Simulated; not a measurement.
# Relaxation around Pb on the Si site in Si₃N₄

Pb on the Si site in Si₃N₄, a crystal with space group P6₃/m: charge state −1, in a supercell of 126 atoms whose total spin moment was set to 1 μB. The atoms were relaxed with PBEsol.

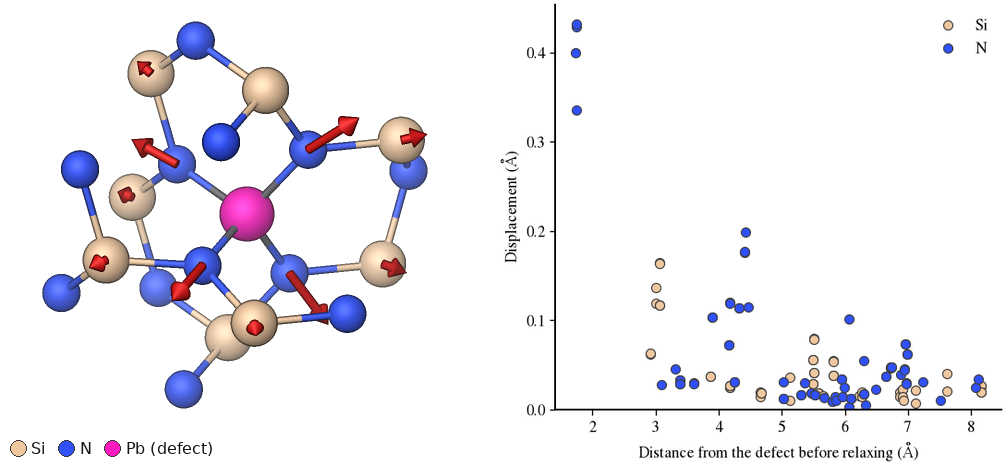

Left: the surroundings of the defect before relaxing, with arrows 3 times as long as the displacements. Right: how far each other atom moves.

The nearest neighbours of the Pb atom are four N. Their distance from it grows from 1.74 to 2.13 Å on average. The largest displacement of another atom is 0.43 Å; beyond 4.4 Å, half the shortest distance between a defect and its periodic image, no atom moves by more than 0.20 Å.

Run time: 5.8 min on 4 threads of Intel Xeon Platinum 8559C (Emerald Rapids), shared host (relaxation of atoms, PBEsol, spin-polarised, Si53PbN72, 126 atoms, charge -1, k-mesh 1×1×1, cutoff 420 eV).
